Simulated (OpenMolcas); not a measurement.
# Er²⁺ among point charges: CASSCF levels and susceptibility, part 2 of 2

How does a field of 3 point charges split the states of Er²⁺, and what χT follows?

OpenMolcas 26.06; ANO-RCC-VTZP, DKH2, active space 12 electrons in 7 orbitals (4f), orbitals: highest spin of each parity. Surroundings: 3 point charges of -0.5 e arranged as a planar triangle (D3h), 2.69 Å from the ion.

### 5 RASSI: spin-orbit coupling between the states

The input, a.inp:

```
&RASSI
NrOfJobIphs=2 21 27
1 2 3 4 5 6 7 8 9 10 11 12 13 14 15 16 17 18 19 20 21
1 2 3 4 5 6 7 8 9 10 11 12 13 14 15 16 17 18 19 20 21 22 23 24 25 26 27
IphNames
JOB001
JOB002
EJob
SpinOrbit
DIPRint=1.0
SOCoupling=1000.0
Subsets=2
Property=9
'ANGMOM' 1 'ANGMOM' 2 'ANGMOM' 3 'MLTPL  1' 1 'MLTPL  1' 2 'MLTPL  1' 3
'AMFI' 1 'AMFI' 2 'AMFI' 3
SOProperty=3
'ANGMOM' 1 'ANGMOM' 2 'ANGMOM' 3
```

Log:

```text
SPIN-FREE ENERGIES:
  (Shifted by EMIN (a.u.) =     -13074.2192390559)

 SF State       Relative EMIN(au)   Rel lowest level(eV)    D:o, cm**(-1)      L_eff

     1             0.0000000000        0.0000000000              0.0000         5.0
     2             0.0000000000        0.0000000000              0.0000         5.0
     3             0.0008183799        0.0222692515            179.6136         5.0
     4             0.0008183799        0.0222692515            179.6136         5.0
     5             0.0015232606        0.0414500325            334.3171         5.0
     6             0.0015519370        0.0422303581            340.6108         5.0
     7             0.0020755911        0.0564797102            455.5396         5.0
     8             0.0020755911        0.0564797102            455.5396         5.0
     9             0.0024038664        0.0654125365            527.5877         5.0
    10             0.0024038664        0.0654125365            527.5877         5.0
    11             0.0025138666        0.0684057958            551.7300         5.0
    12             0.0346195342        0.9420455162           7598.1095         3.0
    13             0.0347395890        0.9453123750           7624.4585         3.0
    14             0.0347395890        0.9453123750           7624.4585         3.0
    15             0.0350744881        0.9544254438           7697.9604         3.0
    16             0.0350744881        0.9544254438           7697.9604         3.0
    17             0.0356662604        0.9705283867           7827.8393         3.0
    18             0.0356783994        0.9708587061           7830.5036         3.0
    22             0.0392482787        1.0680000704           8614.0015         4.0
    23             0.0392482787        1.0680000704           8614.0015         4.0
    24             0.0392726769        1.0686639800           8619.3563         4.0
    25             0.0393046517        1.0695340588           8626.3739         4.0
    26             0.0394211265        1.0727035002           8651.9372         4.0
    27             0.0394211265        1.0727035002           8651.9372         4.0
    28             0.0395700186        1.0767550596           8684.6152         4.0
    29             0.0395700186        1.0767550596           8684.6152         4.0
    30             0.0396344144        1.0785073589           8698.7485         4.0
    31             0.1185890564        3.2269726177          26027.2894         2.0
    32             0.1192018387        3.2436472754          26161.7796         2.0
    33             0.1192018387        3.2436472754          26161.7796         2.0
    34             0.1206634299        3.2834191979          26482.5618         2.0
    35             0.1206634299        3.2834191979          26482.5618         2.0
    36             0.1418740754        3.8605902629          31137.7604         6.0
    37             0.1418741169        3.8605913931          31137.7695         6.0
    38             0.1433778510        3.9015100838          31467.8010         6.0
    39             0.1433778510        3.9015100838          31467.8010         6.0
    40             0.1445454653        3.9332824867          31724.0627         6.0
    41             0.1445454653        3.9332824867          31724.0627         6.0
    42             0.1454145197        3.9569306603          31914.7981         6.0
    43             0.1454203757        3.9570900114          31916.0834         6.0
Eigenvalues of complex Hamiltonian:
   -----------------------------------
  (Shifted by EMIN (a.u.) =     -13074.2192390559)

 SO State       Relative EMIN(au)   Rel lowest level(eV)    D:o, cm**(-1)     J-value

     1            -0.0270329625        0.0000000000              0.0000         2.0
     2            -0.0270329526        0.0000002696              0.0022         2.0
     3            -0.0263408129        0.0188343491            151.9093         3.7
     4            -0.0263408129        0.0188343491            151.9093         3.7
     5            -0.0257163729        0.0358262281            288.9580         4.6
     6            -0.0257163729        0.0358262281            288.9580         4.6
     7            -0.0252143133        0.0494879660            399.1474         5.3
     8            -0.0251945406        0.0500260077            403.4870         5.3
     9            -0.0248285914        0.0599839934            483.8035         5.7
    10            -0.0248285914        0.0599839930            483.8035         5.7
    11            -0.0246002099        0.0661985694            533.9275         5.9
    12            -0.0246002100        0.0661985682            533.9275         5.9
    13            -0.0245236798        0.0682810587            550.7239         6.0
    14             0.0029461083        0.8157720733           6579.6455         2.9
    15             0.0029467272        0.8157889145           6579.7813         3.5
    16             0.0029467272        0.8157889140           6579.7813         3.5
    17             0.0029676128        0.8163572402           6584.3652         2.9
    18             0.0029763214        0.8165942144           6586.2765         3.9
    19             0.0029763214        0.8165942143           6586.2765         3.9
    20             0.0029924649        0.8170335006           6589.8196         4.0
    21             0.0030568151        0.8187845589           6603.9428         1.6
    22             0.0030568151        0.8187845589           6603.9428         1.6
    23             0.0053431951        0.8810001281           7105.7452         1.8
    24             0.0053431951        0.8810001281           7105.7452         1.8
    25             0.0061595034        0.9032130093           7284.9042         3.3
    26             0.0061595034        0.9032130094           7284.9042         3.3
    27             0.0067862885        0.9202686997           7422.4676         4.1
    28             0.0067911073        0.9203998259           7423.5252         4.1
    29             0.0072438744        0.9327202486           7522.8961         4.6
    30             0.0072438744        0.9327202477           7522.8961         4.6
    31             0.0075227658        0.9403092683           7584.1057         4.9
    32             0.0075227659        0.9403092708           7584.1057         4.9
    33             0.0076170417        0.9428746459           7604.7969         5.0
    34             0.0264493415        1.4553276307          11738.0089         1.6
    35             0.0264493415        1.4553276308          11738.0089         1.6
    36             0.0268903429        1.4673278912          11834.7976         2.9
    37             0.0269180112        1.4680807838          11840.8701         2.9
    38             0.0272831431        1.4780165285          11921.0073         3.5
    39             0.0272831431        1.4780165283          11921.0072         3.5
    40             0.0275079167        1.4841329303          11970.3394         3.9
    41             0.0275079168        1.4841329311          11970.3394         3.9
Weights of the five most important spin-orbit-free states for each spin-orbit state.

 SO State  Total energy (au)           Spin-free states, spin, and weights
 -------------------------------------------------------------------------------------------------------
    1        -0.027033       2 1.0  0.4972    1 1.0  0.4972   37 0.0  0.0057   11 1.0  0.0000    9 1.0  0.0000
    2        -0.027033       1 1.0  0.4972    2 1.0  0.4972   36 0.0  0.0057    9 1.0  0.0000   10 1.0  0.0000
    3        -0.026341       4 1.0  0.4108    3 1.0  0.4108    2 1.0  0.0879    1 1.0  0.0848   39 0.0  0.0029
    4        -0.026341       4 1.0  0.4108    3 1.0  0.4108    1 1.0  0.0879    2 1.0  0.0848   38 0.0  0.0029
    5        -0.025716       5 1.0  0.3364    6 1.0  0.3310    4 1.0  0.1657    3 1.0  0.1453    2 1.0  0.0079
    6        -0.025716       5 1.0  0.3364    6 1.0  0.3310    3 1.0  0.1657    4 1.0  0.1453    1 1.0  0.0079
    7        -0.025214       5 1.0  0.4153    7 1.0  0.2644    8 1.0  0.2644    4 1.0  0.0251    3 1.0  0.0251
    8        -0.025195       6 1.0  0.4150    8 1.0  0.2678    7 1.0  0.2678    3 1.0  0.0219    4 1.0  0.0219
    9        -0.024829       8 1.0  0.4870    9 1.0  0.2071   10 1.0  0.2071    6 1.0  0.0488    5 1.0  0.0437
   10        -0.024829       7 1.0  0.4870    9 1.0  0.2071   10 1.0  0.2071    6 1.0  0.0488    5 1.0  0.0437
   11        -0.024600      10 1.0  0.5302   11 1.0  0.3122    8 1.0  0.0759    7 1.0  0.0759   47 0.0  0.0055
   12        -0.024600       9 1.0  0.5302   11 1.0  0.3122    8 1.0  0.0759    7 1.0  0.0759   46 0.0  0.0055
```

These steps took 15 s in all on 1 thread, shared host.

States without spin-orbit coupling:

| state | degeneracy | E (cm-1) | free-ion L (%) |
| --- | --- | --- | --- |
| 3E | 2 | 0 | H (100) |
| 3E | 2 | 180 | H (100) |
| 3A2 | 1 | 334 | H (100) |
| 3A1 | 1 | 341 | H (100) |
| 3E | 2 | 456 | H (100) |
| 3E | 2 | 528 | H (100) |
| 3A2 | 1 | 552 | H (100) |
| 3A2 | 1 | 7598 | F (100) |
| 3E | 2 | 7624 | F (100) |
| 3E | 2 | 7698 | F (100) |
| 3A2 | 1 | 7828 | F (100) |
| 3A1 | 1 | 7831 | F (100) |
| 1E | 2 | 8614 | G (100) |
| 1A2 | 1 | 8619 | G (100) |
| 1A1 | 1 | 8626 | G (100) |
| 1E | 2 | 8652 | G (100) |
| 1E | 2 | 8685 | G (100) |
| 1A1 | 1 | 8699 | G (100) |
| 1A1 | 1 | 26027 | D (100) |
| 1E | 2 | 26162 | D (100) |
| 1E | 2 | 26483 | D (100) |
| singlet | 2 | 31138 | I (100) |
| 1E | 2 | 31468 | I (100) |
| 1E | 2 | 31724 | I (100) |

With spin-orbit coupling:

| E (cm-1) | Degeneracy | Label | 2S+1 | J | abs mJ (%) | g |
| --- | --- | --- | --- | --- | --- | --- |
| 0.0 | 2 |  | 3 | 6.00 | 6 (100) | 0.00 0.00 13.99 |
| 151.9 | 2 | E | 3 | 6.00 | 5 (100) | 0.00 0.00 11.65 |
| 289.0 | 2 | E | 3 | 6.00 | 4 (100) | 0.00 0.00 9.30 |
| 399.1 | 1 | A1 | 3 | 6.00 | 3 (100) |  |
| 403.5 | 1 | A2 | 3 | 6.00 | 3 (100) |  |
| 483.8 | 2 | E | 3 | 6.00 | 2 (100) | 0.00 0.00 4.64 |
| 533.9 | 2 | E | 3 | 6.00 | 1 (100) | 0.00 0.00 2.32 |
| 550.7 | 1 | A1 | 3 | 6.00 | 0 (100) |  |
| 6580 | 1 | A2 | 3 | 4.01 | 3 (100) |  |
| 6580 | 2 | E | 3 | 4.01 | 2 (99) | 0.00 0.00 4.27 |
| 6584 | 1 | A1 | 3 | 4.01 | 3 (100) |  |
| 6586 | 2 | E | 3 | 4.00 | 1 (100) | 0.00 0.00 2.18 |
| 6590 | 1 | A1 | 3 | 4.00 | 0 (100) |  |
| 6604 | 2 | E | 3 | 4.02 | 4 (99) | 0.00 0.00 8.55 |
| 7106 | 2 | E | 3 | 5.00 | 5 (100) | 0.00 0.00 10.35 |
| 7285 | 2 | E | 3 | 4.99 | 4 (100) | 0.00 0.00 8.38 |
| 7422 | 1 | A2 | 3 | 4.99 | 3 (100) |  |
| 7424 | 1 | A1 | 3 | 4.99 | 3 (100) |  |
| 7523 | 2 | E | 3 | 5.00 | 2 (100) | 0.00 0.00 4.20 |
| 7584 | 2 | E | 3 | 5.00 | 1 (100) | 0.00 0.00 2.10 |
| 7605 | 1 | A2 | 3 | 5.00 | 0 (100) |  |
| 11738 | 2 | E | 3 | 4.00 | 4 (100) | 0.00 0.00 7.79 |
| 11835 | 1 | A1 | 3 | 4.00 | 3 (100) |  |
| 11841 | 1 | A2 | 3 | 4.00 | 3 (100) |  |

The table of states holds 24 of 31 computed; the rest, higher up, is left out. Labels of spin-orbit levels are those of the rotation subgroup (D3 for D3h). Principal g values are given for doublets only; a zero marks a field direction without first-order Zeeman splitting.

Powder χT (cm³ K/mol): 6.14 at 2 K, 6.17 at 5 K, 6.22 at 10 K, 6.31 at 20 K, 6.57 at 50 K, 6.82 at 100 K, 6.94 at 150 K, 7.01 at 200 K, 7.05 at 250 K, 7.08 at 300 K.

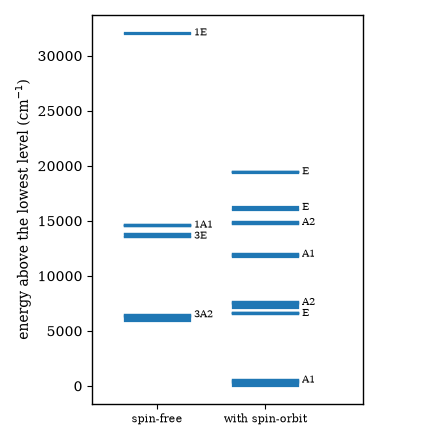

The states in the field without (left) and with (right) spin-orbit coupling.

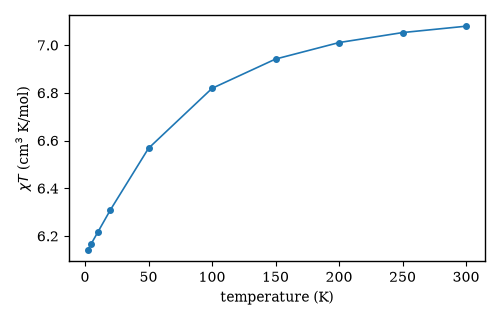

χT against temperature.

Stevens parameters of the J = 6 multiplet, 551 cm⁻¹ wide (cm⁻¹): B20 = -5.125e+00, B40 = 1.559e-03, B60 = 3.045e-06, B66 = -7.187e-05.

### 6 Results

The summary covers parts 1 to 2.

| quantity | value |
| --- | --- |
| method | CASSCF |
| spin-free ground state | 3E, 2-fold in its orbital part |
| first state of the same spin within the active space | 3E at 180 cm⁻¹ |
| lowest level | 2-fold, g = 0.00, 0.00, 13.99 |
| next level | 151.9 cm⁻¹ |
| χT at 300 K | 7.08 cm³ K/mol |
| effective moment at 300 K | 7.52 μB |

In words: The spin-free ground state (3E) comes to 100 % from free-ion H terms and keeps the highest spin of the shell. The singlets rest on orbitals optimised for another spin in at least one step, which raises them against the optimised states. Not all states of the active space went into the spin-orbit step. Point charges carry no covalency, so the field is a model and not that of real ligands.
